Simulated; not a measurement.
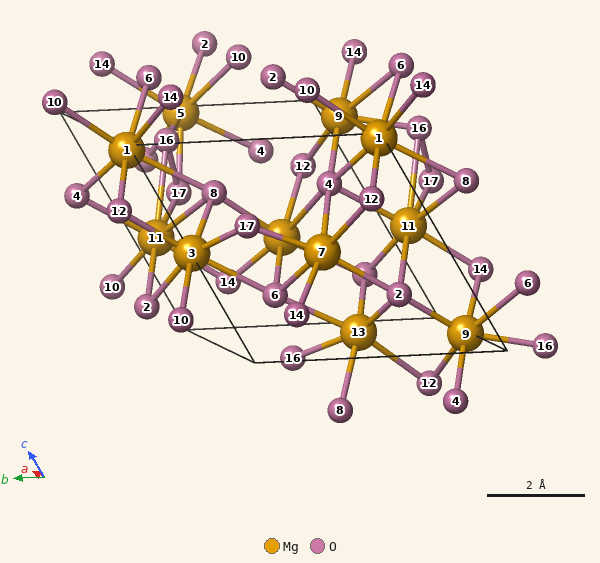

Figure 1. The starting structure (ball-and-stick view of the cell of the calculation, seen at an oblique angle; bonded neighbours outside the cell are drawn too; atoms are numbered from 1 in the order of the input). An atom can appear more than once, as a periodic image.

## Molecular dynamics of Mg8O9 (part 1 of 5)

The run: molecular dynamics of Mg8O9 (defect cell, 17 atoms in the cell). Method and program: DFT PBE, scalar-relativistic, plane waves, PAW, PAW set soft_1, spin-polarised.

The structure derives from an entry of the Crystallography Open Database. One setting was made poor on purpose. It belongs to a series of runs on one base structure; here: dynamics from the last frame of the run before. Figures and captions count atoms from 1; the log counts them from 0 in places.

The input
```yaml
crystal:
  lattice:
    - [0.0, 3.855, 3.855]
    - [3.855, 0.0, 3.855]
    - [3.855, 3.855, 0.0]
  atoms:
    - { symbol: Mg, position: [0.05506496, 0.00739533, -0.03036806] }
    - { symbol: O, position: [0.2395168, 0.24448277, 0.23611633] }
    - { symbol: Mg, position: [0.05174759, -0.0125527, 0.4956542] }
    - { symbol: O, position: [0.27142754, 0.26002154, 0.74137895] }
    - { symbol: Mg, position: [-0.01241995, 0.53771698, -0.0260466] }
    - { symbol: O, position: [0.26426882, 0.71976827, 0.25579283] }
    - { symbol: Mg, position: [0.03833757, 0.48455902, 0.47475466] }
    - { symbol: O, position: [0.2825171, 0.72282776, 0.72330925] }
    - { symbol: Mg, position: [0.49157415, 0.0282974, 0.00625078] }
    - { symbol: O, position: [0.76154294, 0.2335239, 0.24736286] }
    - { symbol: Mg, position: [0.53540082, -0.00131218, 0.49360087] }
    - { symbol: O, position: [0.78075701, 0.2241467, 0.74459365] }
    - { symbol: Mg, position: [0.47413323, 0.44096378, 0.03764167] }
    - { symbol: O, position: [0.75561244, 0.77643061, 0.24691371] }
    - { symbol: Mg, position: [0.54915326, 0.51032386, 0.4665815] }
    - { symbol: O, position: [0.62298646, 0.72374552, 0.91248966] }
    - { symbol: O, position: [-0.13718761, 0.74787744, 0.63738495], spin: 1.0 }
magnetization:
  spin_polarized: true
basis:
  ecutwfc: 420.0
kpoints:
  mp_grid: { grid: [2, 2, 2] }
hamiltonian:
  xc: pbe
  pseudopotentials: { kind: paw, paw: { folder: soft_1 } }
scf:
  occupations: { method: fermi_dirac, width: 0.002 }
  lower_state_search: "off"
  max_iter: 60
md:
  timestep: 1
  n_steps: 170
  ensemble: nvt_langevin
  temperature: 1680.0
  initial_velocities: maxwell_boltzmann
  seed: 16119
  friction: 0.01
```

Machine: 1 thread of Arm Neoverse V1, 24 GiB of memory available, shared host.

Run as:
```bash
dft run input.yaml --threads 1 --pin off --max-ram 3072MiB --backend cpu --events-out ev --progress --plain --runs-dir out
```

Log
```
Warning: md: disabling space-group detection — thermal motion breaks the input geometry's symmetry, so no spatial operation reduces the k-mesh or symmetrises the density; time reversal is kept, so that k and −k are solved as one point where they differ and the mesh holds both, and exact exchange and, on two spinor components, a DFT+U term hold to it where the run has them: on two components no moment then forms, and a state that bears one, which a typed moment (crystal.atoms[].spin; refused beside efield: under a hybrid functional) reaches, can lie lower, under hf by electronvolts; crystal.symmetry.detect: false (a key that needs symmetry detection or time reversal refuses this as the deck is read) with time_reversal: false beside it drops time reversal too
Engine: dft, aarch64-unknown-linux-gnu
Pseudopotentials: kind: paw
Pseudopotential: Mg, paw, valence charge 10, recommended cutoff 420 eV (normal), [file]
Pseudopotential: O, paw, valence charge 6, recommended cutoff 420 eV (normal), [file]
Functional definition: PBE
  parameter kappa = 0.804
  parameter beta = 0.06672455060314922
  exchange = pbe_x(kappa = kappa, mu = beta*pi^2/3)
  correlation = pbe_c(beta = beta)
Crystal: 17 atoms, lattice volume = 114.579 Å³
Basis set: ecut = 420 eV, 2229 PW (Γ), exchange–correlation on 80×80×80 points (8 copies of the dense FFT grid, shifted against one another)
Bands: 85, of which v1, the nominal top of the filled ones, is band 67 counted from 1 (66 counted from 0)
Symmetry: 1 space group operations
k-points: 8
Non-local potential: Mg, projectors of the file, l = 0: 3, l = 1: 2, l = 2: 1
Non-local potential: O, projectors of the file, l = 0: 2, l = 1: 2, l = 2: 1
PAW form: soft (Blöchl's): semilocal exchange-correlation on the pseudo side does not see the compensation charge
PAW one-centre angular grid: Mg, 110 points (default); XC on 64 Gauss nodes
PAW one-centre angular grid: O, 110 points (default); XC on 64 Gauss nodes
Initial density: superposition of atomic densities (chi_scale 0.1, normalization cell, long waves kept (reshape's long-wave potential 0.06 eV rms))
Starting moments: Σ|m| = 1 μB on 1 of 17 sites
Initial wavefunctions: pseudopotential atomic-orbital guess
Functional: x = pbe(κ = 0.804, μ = 0.2195149727645171), c = pbe(β = 0.06672455060314922)
SCF iter   1: F=—  HF=-20501.188495 eV  |F-HF|=—  |Δ(HF+E_count)|=         —  Δρ=6.60e-2 (↑6.60e-2 ↓6.47e-2)  dr2=1.15e1  dr2_m=6.88e-1  M=0.000 μB ∫|m|=0.201 μB  β_m=0.30  ethr=3.10e-3  ⟨swp⟩=6.0  Hψ=5777  notcnv=0  defer=35
preconditioner: auto → Resta (q_TF=auto, 2.800 Å⁻¹)  ε∞=3.3  [insulator: Δε(μ)=4.440 eV  Ē_g=19.089 eV  σ=0.002 eV  W_gap=1.00  n_scr=50 (ndim 8)  ℏωp=29.0 eV  f_vac=0.000  D(μ)=0.00/eV (n_scr^D=0)  ε∞_Penn≈3.3]
spin=Collinear: Resta preconditioning applied to the charge; magnetization (m = ρ↑ − ρ↓) channel mixes plain (no charge-response kernel on spin).
SCF iter   2: F=—  HF=-20499.323283 eV  |F-HF|=—  |Δ(HF+E_count)|=    1.87e0  Δρ=4.34e-2 (↑4.32e-2 ↓4.34e-2)  dr2=4.64e0  dr2_m=3.76e-1  M=0.000 μB ∫|m|=0.156 μB  β_m=0.30  ethr=3.10e-3  ⟨swp⟩=2.9  Hψ=2289  notcnv=0  defer=180
SCF iter   3: F=—  HF=-20498.630212 eV  |F-HF|=—  |Δ(HF+E_count)|=   6.93e-1  Δρ=2.10e-2 (↑1.89e-2 ↓2.10e-2)  dr2=4.58e-1  dr2_m=2.02e-1  M=0.000 μB ∫|m|=0.124 μB  β_m=0.30  ethr=3.10e-3  ⟨swp⟩=3.1  Hψ=2460  notcnv=0  defer=182
SCF iter   4: F=—  HF=-20498.711367 eV  |F-HF|=—  |Δ(HF+E_count)|=   8.12e-2  Δρ=1.11e-2 (↑1.08e-2 ↓1.11e-2)  dr2=3.30e-2  dr2_m=1.11e-1  M=0.000 μB ∫|m|=0.096 μB  β_m=0.30  ethr=3.42e-4  ⟨swp⟩=2.4  Hψ=2242  notcnv=0  defer=181
SCF iter   5: F=—  HF=-20498.730517 eV  |F-HF|=—  |Δ(HF+E_count)|=   1.91e-2  Δρ=8.06e-3 (↑8.06e-3 ↓7.97e-3)  dr2=1.28e-2  dr2_m=6.15e-2  M=0.000 μB ∫|m|=0.076 μB  β_m=0.30  ethr=2.46e-5  ⟨swp⟩=2.9  Hψ=2144  notcnv=0  defer=181
SCF iter   6: F=—  HF=-20498.741804 eV  |F-HF|=—  |Δ(HF+E_count)|=   1.13e-2  Δρ=5.89e-3 (↑5.89e-3 ↓5.64e-3)  dr2=8.26e-4  dr2_m=3.44e-2  M=0.000 μB ∫|m|=0.060 μB  β_m=0.30  ethr=9.54e-6  ⟨swp⟩=3.0  Hψ=2437  notcnv=0  defer=181
SCF iter   7: F=—  HF=-20498.748168 eV  |F-HF|=—  |Δ(HF+E_count)|=   6.36e-3  Δρ=4.36e-3 (↑4.26e-3 ↓4.36e-3)  dr2=1.31e-4  dr2_m=1.95e-2  M=0.000 μB ∫|m|=0.047 μB  β_m=0.30  ethr=6.17e-7  ⟨swp⟩=4.0  Hψ=2790  notcnv=0  defer=181
Mixer restart at iter 7: flushing history
spin-set hold released at iteration 7 (site moments contracting): the magnetisation degrees of freedom join the quasi-Newton model from the next iteration; the mixer history was flushed
SCF iter   8: F=—  HF=-20498.751543 eV  |F-HF|=—  |Δ(HF+E_count)|=   3.38e-3  Δρ=3.28e-3 (↑3.23e-3 ↓3.28e-3)  dr2=6.93e-5  dr2_m=1.11e-2  M=0.000 μB ∫|m|=0.038 μB  β_m=0.65  ethr=9.77e-8  ⟨swp⟩=3.8  Hψ=2670  notcnv=0  defer=181
SCF iter   9: F=—  HF=-20498.756073 eV  |F-HF|=—  |Δ(HF+E_count)|=   4.53e-3  Δρ=2.84e-4 (↑2.33e-4 ↓2.84e-4)  dr2=3.98e-6  dr2_m=6.94e-5  M=0.000 μB ∫|m|=0.005 μB  β_m=0.82  ethr=5.17e-8  ⟨swp⟩=4.0  Hψ=3075  notcnv=0  defer=181
SCF iter  10: F=—  HF=-20498.756082 eV  |F-HF|=—  |Δ(HF+E_count)|=   9.55e-6  Δρ=1.14e-4 (↑1.14e-4 ↓4.25e-5)  dr2=7.13e-6  dr2_m=5.37e-6  M=0.000 μB ∫|m|=0.001 μB  β_m=0.91  ethr=2.97e-9  ⟨swp⟩=2.8  Hψ=2537  notcnv=0  defer=181
SCF iter  11: F=—  HF=-20498.756087 eV  |F-HF|=—  |Δ(HF+E_count)|=   4.53e-6  Δρ=6.61e-5 (↑4.47e-5 ↓6.61e-5)  dr2=9.37e-6  dr2_m=1.85e-7  M=0.000 μB ∫|m|=0.000 μB  β_m=0.71  ethr=2.97e-9  ⟨swp⟩=2.9  Hψ=2068  notcnv=0  defer=181
iter 12 did not close the SCF: its close was put off for a magnetic moment that had not settled (scf_convergence_deferred on its scf_iter line)
SCF iter  12: F=-20498.756084 eV  HF=-20498.756084 eV  |F-HF|=8.65e-9  |Δ(HF+E_count)|=   2.18e-6  Δρ=4.83e-6 (↑4.83e-6 ↓4.38e-6)  dr2=1.05e-8  dr2_m=1.81e-8  M=0.000 μB ∫|m|=0.000 μB  β_m=0.77  ethr=7.46e-11  ⟨swp⟩=3.5  Hψ=4823  notcnv=0
iter 13 did not close the SCF: its close was put off for a magnetic moment that had not settled (scf_convergence_deferred on its scf_iter line)
SCF iter  13: F=-20498.756084 eV  HF=-20498.756084 eV  |F-HF|=1.89e-10  |Δ(HF+E_count)|=   1.70e-8  Δρ=1.75e-6 (↑1.72e-6 ↓1.75e-6)  dr2=2.64e-9  dr2_m=2.24e-9  M=0.000 μB ∫|m|=0.000 μB  β_m=0.80  ethr=7.82e-12  ⟨swp⟩=2.0  Hψ=3622  notcnv=0
SCF iter  14: F=-20498.756084 eV  HF=-20498.756084 eV  |F-HF|=5.46e-11  |Δ(HF+E_count)|=   1.70e-9  Δρ=2.83e-7 (↑2.83e-7 ↓1.83e-7)  dr2=9.01e-11  dr2_m=2.47e-11  M=0.000 μB ∫|m|=0.000 μB  ethr=1.97e-12  ⟨swp⟩=1.2  Hψ=3167  notcnv=0
WARN: the starting moments were not kept: the SCF closed with an absolute magnetisation of 2.6e-6 μB, where they sum to 1 μB in size (1 site). That is at most 0.1 of that sum. Measured as dr2_m measures the in/out step, that magnetisation stands 1.9e-12 eV from none, at or under the dr2_threshold of 1.0e-7 eV: it is no larger than a step whose dr2_m would equal this threshold. The system may hold no moment; this SCF shows only that its start led to no more than that. To try another start: raise the starting moments (crystal.atoms[].spin, magnetization.per_species, magnetization.initial_magnetization, or on a non-collinear deck that types none of these the spinor_matrix: blocks that start its atoms; where the total moment is fixed, keep their sum and leave initial_magnetization as it is; typed ones take the place of any that the run laid by itself, positive ones on a crystal's lanthanoids without a Hubbard term where scf.initial_density.shell_occupations: [] is typed) or, if the notice of its spin-set hold's release reads "site moments contracting" or "site moments show no strong build", lengthen the hold (scf.mixing.spin_hold: { on: { confirm: 4 } }). Each may lead to a state that holds a moment. A second SCF, from the converged charge density, with the starting moments and any scf.initial_density.shell_occupations laid on it anew, would have followed, and was not run: the deck does not ask for one (magnetization.retry_lost_moments is false, the default). To let it run, set magnetization.retry_lost_moments: true and run the deck again, where that key's refused combinations let it; where memory then withholds it, that run's warning says so.
SCF 1 converged in 14 iterations: F = -20498.756084 eV  dr2 = 9.01e-11
  greatest PAW one-centre occupation: 1.001 electrons in one spin orbital (limit 2), on the Mg atom at site 8 (counted from 0), in its partial waves of l = 1
md step     0: t =     0.00 fs  T =  1581.2 K  F+E_penalty+E_count = -20498.75608449 eV  E_kin = 3.474509 eV  (14 SCF iters)
Initial density: handed on by an earlier stage of this run
Starting moments: Σ|m| = 1 μB on 1 of 17 sites; this step starts from the density that it was given
Initial wavefunctions: those handed on with the density
iter 1 solved again at ethr=1.28e-5 eV; its pass at ethr=3.10e-3 eV (dr2=1.71e-2 eV) is discarded
SCF iter   1: F=—  HF=-20498.747101 eV  |F-HF|=—  |Δ(HF+E_count)|=         —  Δρ=2.51e-3 (↑2.41e-3 ↓2.51e-3)  dr2=1.67e-2  dr2_m=3.37e-4  M=0.000 μB ∫|m|=0.003 μB  β_m=0.30  ethr=1.28e-5  ⟨swp⟩=4.0  Hψ=5410  notcnv=0
preconditioner: auto → Resta (q_TF=auto, 2.800 Å⁻¹)  ε∞=3.3  [insulator: Δε(μ)=5.243 eV  Ē_g=19.045 eV  σ=0.002 eV  W_gap=1.00  n_scr=50 (ndim 8)  ℏωp=29.0 eV  f_vac=0.000  D(μ)=0.00/eV (n_scr^D=0)  ε∞_Penn≈3.3]
spin=Collinear: Resta preconditioning applied to the charge; magnetization (m = ρ↑ − ρ↓) channel mixes plain (no charge-response kernel on spin).
SCF iter   2: F=—  HF=-20498.744566 eV  |F-HF|=—  |Δ(HF+E_count)|=   2.54e-3  Δρ=1.75e-3 (↑1.68e-3 ↓1.75e-3)  dr2=7.95e-3  dr2_m=1.84e-4  M=0.000 μB ∫|m|=0.002 μB  β_m=0.62  ethr=1.25e-5  ⟨swp⟩=2.1  Hψ=1650  notcnv=0
SCF iter   3: F=—  HF=-20498.742521 eV  |F-HF|=—  |Δ(HF+E_count)|=   2.04e-3  Δρ=2.50e-4 (↑2.50e-4 ↓2.46e-4)  dr2=1.84e-4  dr2_m=3.09e-6  M=0.000 μB ∫|m|=0.000 μB  β_m=0.61  ethr=5.93e-6  ⟨swp⟩=3.5  Hψ=2864  notcnv=0
SCF iter   4: F=—  HF=-20498.742504 eV  |F-HF|=—  |Δ(HF+E_count)|=   1.70e-5  Δρ=8.56e-5 (↑8.56e-5 ↓8.55e-5)  dr2=1.73e-5  dr2_m=1.80e-7  M=0.000 μB ∫|m|=0.000 μB  β_m=0.75  ethr=1.37e-7  ⟨swp⟩=3.0  Hψ=2577  notcnv=0
SCF iter   5: F=—  HF=-20498.742500 eV  |F-HF|=—  |Δ(HF+E_count)|=   4.20e-6  Δρ=3.40e-5 (↑3.40e-5 ↓3.25e-5)  dr2=3.12e-6  dr2_m=1.94e-9  M=0.000 μB ∫|m|=0.000 μB  β_m=0.67  ethr=1.29e-8  ⟨swp⟩=2.0  Hψ=2320  notcnv=0
[...]
the starting moments were not kept: the SCF closed with an absolute magnetisation of 7.7e-7 μB, where they sum to 1 μB in size (1 site). That is at most 0.1 of that sum. Measured as dr2_m measures the in/out step, that magnetisation stands 3.7e-13 eV from none, at or under the dr2_threshold of 1.0e-7 eV: it is no larger than a step whose dr2_m would equal this threshold.
md step     1: t =     1.00 fs  T =  1695.3 K  F+E_penalty+E_count = -20498.74249942 eV  E_kin = 3.725363 eV  (8 SCF iters)
[... from here on the SCF iterations and repeated set-up lines of each step are left out, up to the last step ...]
md step     2: t =     2.00 fs  T =  1571.3 K  F+E_penalty+E_count = -20498.68795546 eV  E_kin = 3.452785 eV  (8 SCF iters)
md step     3: t =     3.00 fs  T =  1486.7 K  F+E_penalty+E_count = -20498.59594055 eV  E_kin = 3.266915 eV  (8 SCF iters)
md step     4: t =     4.00 fs  T =  1352.7 K  F+E_penalty+E_count = -20498.46596172 eV  E_kin = 2.972499 eV  (8 SCF iters)
md step     5: t =     5.00 fs  T =  1335.2 K  F+E_penalty+E_count = -20498.31335233 eV  E_kin = 2.933892 eV  (7 SCF iters)
md step     6: t =     6.00 fs  T =  1252.5 K  F+E_penalty+E_count = -20498.16323507 eV  E_kin = 2.752309 eV  (7 SCF iters)
md step     7: t =     7.00 fs  T =  1227.8 K  F+E_penalty+E_count = -20498.03569657 eV  E_kin = 2.697957 eV  (7 SCF iters)
md step     8: t =     8.00 fs  T =  1149.3 K  F+E_penalty+E_count = -20497.92789785 eV  E_kin = 2.525585 eV  (7 SCF iters)
md step     9: t =     9.00 fs  T =  1147.3 K  F+E_penalty+E_count = -20497.83843472 eV  E_kin = 2.520997 eV  (7 SCF iters)
md step    10: t =    10.00 fs  T =  1160.0 K  F+E_penalty+E_count = -20497.79114186 eV  E_kin = 2.549089 eV  (7 SCF iters)
md step    11: t =    11.00 fs  T =  1147.2 K  F+E_penalty+E_count = -20497.78178257 eV  E_kin = 2.520928 eV  (7 SCF iters)
md step    12: t =    12.00 fs  T =  1162.5 K  F+E_penalty+E_count = -20497.79122713 eV  E_kin = 2.554545 eV  (7 SCF iters)
md step    13: t =    13.00 fs  T =  1101.4 K  F+E_penalty+E_count = -20497.82128340 eV  E_kin = 2.420143 eV  (7 SCF iters)
md step    14: t =    14.00 fs  T =  1067.8 K  F+E_penalty+E_count = -20497.86577368 eV  E_kin = 2.346334 eV  (7 SCF iters)
md step    15: t =    15.00 fs  T =  1101.7 K  F+E_penalty+E_count = -20497.92981428 eV  E_kin = 2.420961 eV  (8 SCF iters)
md step    16: t =    16.00 fs  T =  1169.4 K  F+E_penalty+E_count = -20498.01018418 eV  E_kin = 2.569593 eV  (7 SCF iters)
md step    17: t =    17.00 fs  T =  1091.5 K  F+E_penalty+E_count = -20498.08837967 eV  E_kin = 2.398447 eV  (7 SCF iters)
md step    18: t =    18.00 fs  T =  1217.9 K  F+E_penalty+E_count = -20498.15061472 eV  E_kin = 2.676303 eV  (7 SCF iters)
md step    19: t =    19.00 fs  T =  1159.8 K  F+E_penalty+E_count = -20498.18553698 eV  E_kin = 2.548460 eV  (7 SCF iters)
md step    20: t =    20.00 fs  T =  1197.4 K  F+E_penalty+E_count = -20498.20584341 eV  E_kin = 2.631134 eV  (7 SCF iters)
md step    21: t =    21.00 fs  T =  1284.4 K  F+E_penalty+E_count = -20498.22406206 eV  E_kin = 2.822400 eV  (7 SCF iters)
md step    22: t =    22.00 fs  T =  1291.2 K  F+E_penalty+E_count = -20498.25434010 eV  E_kin = 2.837288 eV  (7 SCF iters)
md step    23: t =    23.00 fs  T =  1255.9 K  F+E_penalty+E_count = -20498.27938420 eV  E_kin = 2.759723 eV  (7 SCF iters)
md step    24: t =    24.00 fs  T =  1242.6 K  F+E_penalty+E_count = -20498.29052177 eV  E_kin = 2.730521 eV  (7 SCF iters)
md step    25: t =    25.00 fs  T =  1355.2 K  F+E_penalty+E_count = -20498.32444638 eV  E_kin = 2.978025 eV  (7 SCF iters)
md step    26: t =    26.00 fs  T =  1235.9 K  F+E_penalty+E_count = -20498.37598360 eV  E_kin = 2.715705 eV  (7 SCF iters)
```

Cost: the PBE dynamics run behind this (17 atoms in its input) took 26 min of wall time on one thread of Arm Neoverse V1. The machine was shared with other jobs. The program was a development build.
